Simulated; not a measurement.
# ZnS2 (Pa-3): the gap up the ladder of methods, part 2 of 2

Wanted: a ladder of band gaps for ZnS2 (Pa-3), from density functionals to G0W0.

Density functionals, hybrids and G0W0, plane waves, PAW. Known limits of the many-body steps: finite bands, screening cutoff and k mesh; no spin-orbit coupling in G0W0; d shells not analysed.

So far. Step 5 (PBE0 on the 4×4×4 mesh): Over mesh and listed points the gap is 3.212 eV, from k = Γ to k = (0.250, 0.250, 0.250). The least direct gap found is 3.604 eV, at k = Γ. PBE0 against HSE06: 3.212 − 2.519 = +0.693 eV, with the same mesh, files and cutoff, and both edges at the same k points. Step 6 (G0W0@LDA, 2×2×2 mesh, 965 empty bands, screening to 160 …): Over all 4 irreducible mesh points the G0W0 gap is 2.711 eV, from k = Γ to k = (0.000, -0.500, -0.500).

In doubt: masses and optical values from hybrid runs of this build are listed as unsure (steps 7, 8), which bears on the screening that GW takes from such a start.

## Step 7: G0W0@HSE06, 2×2×2 mesh, 448 empty bands, screening to 96 eV

This step: G0W0 on HSE06, plane waves, PAW.

Input file input.yaml:

```yaml
crystal:
  lattice:
    - [5.94543046, 0.0, 0.0]
    - [0.0, 5.94543046, 0.0]
    - [0.0, 0.0, 5.94543046]
  atoms:
    - { symbol: Zn, position: [0.5, 0.5, 0.0] }
    - { symbol: Zn, position: [0.5, 0.0, 0.5] }
    - { symbol: Zn, position: [0.0, 0.5, 0.5] }
    - { symbol: Zn, position: [0.0, 0.0, 0.0] }
    - { symbol: S, position: [0.10024639, 0.89975361, 0.39975361] }
    - { symbol: S, position: [0.89975361, 0.39975361, 0.10024639] }
    - { symbol: S, position: [0.39975361, 0.10024639, 0.89975361] }
    - { symbol: S, position: [0.60024639, 0.60024639, 0.60024639] }
    - { symbol: S, position: [0.89975361, 0.10024639, 0.60024639] }
    - { symbol: S, position: [0.10024639, 0.60024639, 0.89975361] }
    - { symbol: S, position: [0.60024639, 0.89975361, 0.10024639] }
    - { symbol: S, position: [0.39975361, 0.39975361, 0.39975361] }
kpoints:
  mp_grid: { grid: [2, 2, 2] }
hamiltonian:
  xc: hse06
scf:
  occupations: { method: fixed }
gw:
  n_empty_bands: 448
  ecut_chi: 96
  qp_bands: [v4, c4]
  qp_kpoints: band_edges
  screening: { model: contour_deformation }
```

Started as:

```sh
$ dft run input.yaml --threads 24 --pin off --max-ram 82944MiB --backend cuda --events-out ev --progress --plain --runs-dir out --devices 1 --max-vram 78GiB
```

Numbers of over 12 decimals in the logs are rounded to 6 here.

The program printed:

```text
GPUs: using 1 of 1 available (devices: 1).
[...]
Crystal: 12 atoms, lattice volume = 210.160 Å³
Basis set: ecut = 420 eV, 4067 PW (Γ)
Bands: 60, of which v1, the nominal top of the filled ones, is band 48 counted from 1 (47 counted from 0)
Symmetry: 24 space group operations
[...]
k-points: 4 of 8
[...]
0    50     11.1808   -10.0663    -4.3877   -14.7466  0.8045    11.4742    11.4734  root
     0    51     11.6729    -9.8947    -4.5103   -14.7687  0.7782    12.0384    12.0365  root
     0    52     11.6729    -9.8947    -4.5103   -14.7687  0.7782    12.0384    12.0365  root
[...]
3    49     10.6777    -8.9290    -4.0717   -13.2858  0.8046    10.9636    10.9628  root
     3    50     10.6777    -8.9290    -4.0717   -13.2858  0.8046    10.9636    10.9628  root
     3    51     10.6777    -8.9290    -4.0717   -13.2858  0.8046    10.9636    10.9628  root
     3    52     10.6777    -8.9290    -4.0717   -13.2858  0.8046    10.9636    10.9628  root
```

Elapsed: 12 s, on 1 × NVIDIA GB200 (shared by 2 runs) with 24 threads of Arm Neoverse V2, shared host; peak memory 1.7 GiB; 36 s of CPU time.

This step gave:

| Quantity | Value |
| --- | --- |
| bands summed | 496 |
| RPA ε∞ on this mesh (eigenvalues) | 6.241, 6.241, 6.241 |
| plane waves in the screening matrix | 461 |
| G0W0 gap over the corrected points | 3.299 eV |
| k of the valence top | 0, 0, 0 |
| k of the conduction bottom | 0, 0, 0 |
| starting gap on the mesh | 2.900 eV |
| Z at the valence top | 0.7909 |
| Z at the conduction bottom | 0.7950 |
| least direct G0W0 gap over the corrected points | 3.299 eV |

Over all 4 irreducible mesh points the G0W0 gap is 3.299 eV, direct, at k = Γ. The HSE06 gap of this run on the mesh is 2.900 eV. The two states that bound the G0W0 gap lie that far apart at the start, so the correction of the gap is 3.299 − 2.900 = +0.399 eV. G0W0@HSE06 against G0W0@LDA with 496 bands (a further run, in the table below): 3.299 − 2.678 = +0.621 eV, with the same mesh, files and cutoffs, and both edges at the same k points.

## Step 8: G0W0@PBE0, 2×2×2 mesh, 448 empty bands, screening to 96 eV

This step: G0W0 on PBE0, plane waves, PAW.

input.yaml: that of step 7 with these lines changed.

```diff
@@ -21,3 +21,3 @@
 hamiltonian:
-  xc: hse06
+  xc: pbe0
 scf:
```

The program printed:

```text
GPUs: using 1 of 1 available (devices: 1).
[...]
Crystal: 12 atoms, lattice volume = 210.160 Å³
Basis set: ecut = 420 eV, 4067 PW (Γ)
Bands: 60, of which v1, the nominal top of the filled ones, is band 48 counted from 1 (47 counted from 0)
Symmetry: 24 space group operations
[...]
k-points: 4 of 8
[...]
0    50     11.5229   -10.0623    -4.2838   -14.4054  0.8163    11.5822    11.5821  root
     0    51     12.0501    -9.8784    -4.3800   -14.3814  0.7934    12.1733    12.1731  root
     0    52     12.0501    -9.8784    -4.3800   -14.3814  0.7934    12.1733    12.1731  root
[...]
3    49     11.0252    -8.9087    -3.9677   -12.9185  0.8171    11.0673    11.0673  root
     3    50     11.0252    -8.9087    -3.9677   -12.9185  0.8171    11.0673    11.0673  root
     3    51     11.0252    -8.9087    -3.9677   -12.9185  0.8171    11.0673    11.0673  root
     3    52     11.0252    -8.9087    -3.9677   -12.9185  0.8171    11.0673    11.0673  root
```

Elapsed: 12 s, on 1 × NVIDIA GB200 (shared by 2 runs) with 24 threads; peak memory 1.7 GiB; 36 s of CPU time.

Numbers from this step:

| Item | Value |
| --- | --- |
| bands summed | 496 |
| RPA ε∞ on this mesh (eigenvalues) | 5.646, 5.646, 5.646 |
| plane waves in the screening matrix | 461 |
| G0W0 gap over the corrected points | 3.509 eV |
| k of the valence top | 0, 0, 0 |
| k of the conduction bottom | 0, 0, 0 |
| starting gap on the mesh | 3.629 eV |
| Z at the valence top | 0.8036 |
| Z at the conduction bottom | 0.8082 |
| least direct G0W0 gap over the corrected points | 3.509 eV |

Over all 4 irreducible mesh points the G0W0 gap is 3.509 eV, direct, at k = Γ. The PBE0 gap of this run on the mesh is 3.629 eV. The two states that bound the G0W0 gap lie that far apart at the start, so the correction of the gap is 3.509 − 3.629 = −0.120 eV. G0W0@PBE0 against G0W0@HSE06 with 496 bands: 3.509 − 3.299 = +0.210 eV, with the same mesh, files and cutoffs, and both edges at the same k points. The program's warnings for this run: coarse exchange mesh.

## Step 9: All levels together

Each gap is the least one over the points named; times are wall times on shared hosts, not benchmarks. A G0W0 time includes the run's own self-consistent start. Runs with listed points see these and the mesh alone, so an edge that moves elsewhere is missed. Rows marked * are further runs, not shown as steps, whose inputs differ from the G0W0 step on the same start in the columns given; solver thresholds can differ too.

```
     level   mesh       files, cutoff  bands summed, screening                         points  gap (eV)  valence top        conduction bottom  least direct gap (eV)   time
       LDA  4×4×4  soft_2 PAW, 420 eV                        -                  mesh and path     1.263            Γ    (0.200, 0.200, 0.200)                  1.639  1.2 s
    r2SCAN  4×4×4  soft_2 PAW, 500 eV                        -         mesh and listed points     1.829            Γ    (0.250, 0.250, 0.250)                  2.037  1.7 s
     HSE06  4×4×4  soft_2 PAW, 420 eV                        -         mesh and listed points     2.519            Γ    (0.250, 0.250, 0.250)                  2.891  9.2 s
      PBE0  4×4×4  soft_2 PAW, 420 eV                        -         mesh and listed points     3.212            Γ    (0.250, 0.250, 0.250)                  3.604  8.6 s
 G0W0@LDA*  2×2×2  soft_2 PAW, 420 eV               206, 48 eV  all 4 irreducible mesh points     2.692            Γ                        Γ                  2.692  1.6 s
 G0W0@LDA*  2×2×2  soft_2 PAW, 420 eV               496, 96 eV  all 4 irreducible mesh points     2.678            Γ                        Γ                  2.678  3.2 s
  G0W0@LDA  2×2×2  soft_2 PAW, 420 eV             1013, 160 eV  all 4 irreducible mesh points     2.711            Γ  (0.000, -0.500, -0.500)                  2.718  4.6 s
G0W0@HSE06  2×2×2  soft_2 PAW, 420 eV               496, 96 eV  all 4 irreducible mesh points     3.299            Γ                        Γ                  3.299   12 s
 G0W0@PBE0  2×2×2  soft_2 PAW, 420 eV               496, 96 eV  all 4 irreducible mesh points     3.509            Γ                        Γ                  3.509   12 s
```

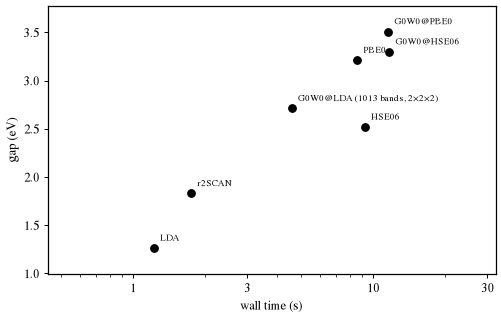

Gap against wall time for the runs shown as steps.

## Step 10: Results

| Property | Result |
| --- | --- |
| LDA, over mesh and path | 1.263 eV |
| r2SCAN, over mesh and listed points | 1.829 eV |
| HSE06, over mesh and listed points | 2.519 eV |
| PBE0, over mesh and listed points | 3.212 eV |
| G0W0@LDA (1013 bands, 2×2×2), over all 4 irreducible mesh points | 2.711 eV |
| G0W0@HSE06, over all 4 irreducible mesh points | 3.299 eV |
| G0W0@PBE0, over all 4 irreducible mesh points | 3.509 eV |
| known limits | finite bands, screening cutoff and k mesh; no spin-orbit coupling in G0W0; d shells not analysed |

The rows run from 1.263 eV (LDA) to 3.509 eV (G0W0@PBE0). They differ in mesh, plane-wave cutoff, bands and screening cutoff of G0W0 and the points over which the gap was sought as well as in level, so only pairs that share these are like for like. PBE0 against HSE06: 3.212 − 2.519 = +0.693 eV, with the same mesh, files and cutoff, and both edges at the same k points. G0W0@HSE06 against G0W0@LDA with 496 bands: 3.299 − 2.678 = +0.621 eV, with the same mesh, files and cutoffs, and both edges at the same k points. G0W0@PBE0 against G0W0@HSE06 with 496 bands: 3.509 − 3.299 = +0.210 eV, with the same mesh, files and cutoffs, and both edges at the same k points. G0W0@LDA (1013 bands, 2×2×2) moves the gap of its own start on the mesh by 2.711 − 1.635 = +1.076 eV, with other states at the edges (they lie 1.663 eV apart at the start). Over mesh and path, LDA puts the conduction bottom at k = (0.200, 0.200, 0.200), where no G0W0 correction was computed. The G0W0 gap over the whole zone is therefore not known from this run; at its settings it can only be equal to or under the 2.711 eV found, and no correction is carried over from another point. For the start itself the gap is 1.263 eV over mesh and path and 1.635 eV on the mesh of the G0W0 run, in runs that differ in mesh (4×4×4 and 2×2×2). G0W0@HSE06 moves the gap of its own start on the mesh by 3.299 − 2.900 = +0.399 eV, between the same two levels. Over mesh and listed points, HSE06 puts the conduction bottom at k = (0.250, 0.250, 0.250), where no G0W0 correction was computed. The G0W0 gap over the whole zone is therefore not known from this run; at its settings it can only be equal to or under the 3.299 eV found, and no correction is carried over from another point. For the start itself the gap is 2.519 eV over mesh and listed points and 2.900 eV on the mesh of the G0W0 run, in runs that differ in mesh (4×4×4 and 2×2×2). G0W0@PBE0 moves the gap of its own start on the mesh by 3.509 − 3.629 = −0.120 eV, between the same two levels. Over mesh and listed points, PBE0 puts the conduction bottom at k = (0.250, 0.250, 0.250), where no G0W0 correction was computed. The G0W0 gap over the whole zone is therefore not known from this run; at its settings it can only be equal to or under the 3.509 eV found, and no correction is carried over from another point. For the start itself the gap is 3.212 eV over mesh and listed points and 3.629 eV on the mesh of the G0W0 run, in runs that differ in mesh (4×4×4 and 2×2×2). For G0W0@LDA: from 206 bands and 48 eV to 1013 bands and 160 eV the gap moves by 2.711 − 2.692 = +0.019 eV (rung by rung 2.692, 2.678, 2.711 eV); bands and screening cutoff rise together, so their parts are not told apart. The states that bound the gap change along the series, so no limit is drawn and it is not known. The other G0W0 rows are shown at one basis each (496 bands), so their distance from the limit is not known here. For G0W0@PBE0: the program's warnings for this run: coarse exchange mesh. The G0W0 runs are scalar-relativistic. One-shot GW is known to converge slowly in bands for compounds with shallow d shells. The cell holds Zn; the filling of the d shell and its place against the gap were not analysed here. No pair of G0W0 runs that differ in the mesh alone is shown (2×2×2 is a supercell whose nearest images lie 12 Å apart), so the error from the mesh is not known here. G0W0@LDA runs of this series with other atomic data on the same mesh, not shown as steps, give 2.658 eV (hard PAW, 660 eV, 512 bands, screening to 96 eV; the table's row with the same empty bands and screening cutoff has 2.678 eV); where bands and cutoffs differ too, the part of the files is not isolated.

[Paths, hosts, dates, memory and timing lines, banners, echoed tables and standing remarks are left out of the program output.]

[Logs are printed without paths, hosts, clocks, repeated set-up lines and the standing remarks that a program may print on its own settings, such as how far it seeks lower states.]

[Runs of the session that timed out or met a known fault of the program may be left out.]

[Cells called generated may have been cut or substituted from an entry of the Crystallography Open Database or the Materials Project.]

[Hosts, paths, dates, database ids (printed as entryN), source tags and the programs' standing remarks are cut or masked in the printed files.]

[Where an RPA ε∞ is given, it is that of the G0W0 mesh and is not shown converged in it. Names of k-points follow the symmetry that the program found, which can be lower than the space group named. Band edges on a path are those of the sampled points; other points can move an edge, and change direct to indirect where valleys lie close.]

[Hybrid gaps are those of their k-mesh and are not shown converged in it.]
